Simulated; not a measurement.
# Run report: CH5LiOSi, single-point calculation

- system: CH5LiOSi
- method: RKS PBE-D4/def2-TZVPP

The geometry comes from this level: PBE0-D4/def2-TZVP.

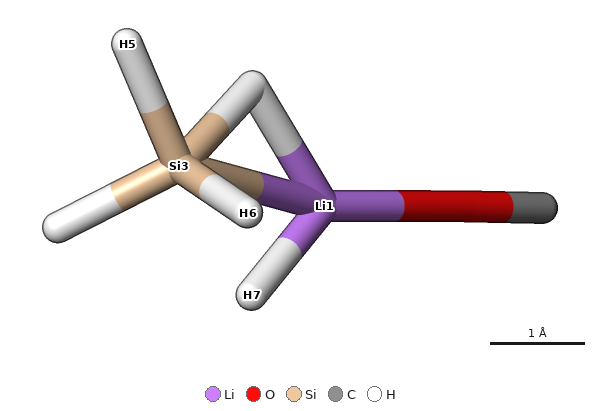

*The structure (stick view, seen at a tilt; atoms are numbered from 1 in the order of the input). Sticks mark near contacts.*

## The input
```yaml
crystal:
  periodic: [false, false, false]
  atoms:
    - {symbol: Li, position_ang: [-0.409379, -0.736515, 0.569410]}
    - {symbol: O, position_ang: [-1.516660, -1.615694, 2.059322]}
    - {symbol: Si, position_ang: [0.816471, 0.778384, -0.982169]}
    - {symbol: C, position_ang: [-2.151736, -2.090395, 2.861603]}
    - {symbol: H, position_ang: [1.700096, 1.995691, -0.712317]}
    - {symbol: H, position_ang: [-0.248633, 1.439352, -1.795392]}
    - {symbol: H, position_ang: [-0.245448, -0.667227, -1.035204]}
    - {symbol: H, position_ang: [0.610951, 0.627502, 0.578354]}
    - {symbol: H, position_ang: [1.816451, -0.083776, -1.681678]}
basis:
  gaussian: {orbitals: def2-TZVPP}
hamiltonian: {xc: pbe, dispersion: d4}
```

Machine: 2 threads of Arm Neoverse V2, 23 GiB of memory available, shared host.

Launch command:
```bash
dft run in.yaml --threads 2 --pin off --events-out ev --progress --plain --max-ram 4352MiB
```

## The program's output
```
Functional definition: PBE
  name "PBE"
  cite "Perdew, Burke & Ernzerhof, Phys. Rev. Lett. 77, 3865 (1996) doi:10.1103/PhysRevLett.77.3865"
  parent pbe
  parameter kappa = 0.804
  parameter beta = 0.06672455060314922
  exchange = pbe_x(kappa = kappa, mu = beta*pi^2/3)
  correlation = pbe_c(beta = beta)
1059 factors; their error is unknown
mean field evaluation 1: about -11234.5104 eV, gradient 4.5e1 eV
mean field evaluation 2: about -11222.4677 eV, gradient 9.4e1 eV
mean field evaluation 4: about -11238.9209 eV, gradient 4.1e0 eV
mean field evaluation 8: about -11238.9504 eV, gradient 2.3e-1 eV
mean field evaluation 16: about -11238.9505 eV, gradient 2.3e-5 eV
mean field -11238.95046178 eV, -413.0238114360 hartree, gradient 2.3e-5 eV, S^2 0.000000; 2 other end points of the search recorded, 0 dependent functions left out
reference -11238.95051185 eV, -413.0238132763 hartree; 18, 18 occupied and 175, 175 virtual orbitals, 1059 factors
Total energy: -11239.05618906 eV, -413.0276968422 hartree
```

## Results in brief

```csv
quantity,value
outcome,converged
total energy,−11239.0562 eV
mean-field energy,−11238.9505 eV
dispersion energy,−0.1057 eV
SCF solution under orbital rotations,stable
wall time,2.7 s (CPU time 5.2 s)
peak memory,0.19 GiB
```
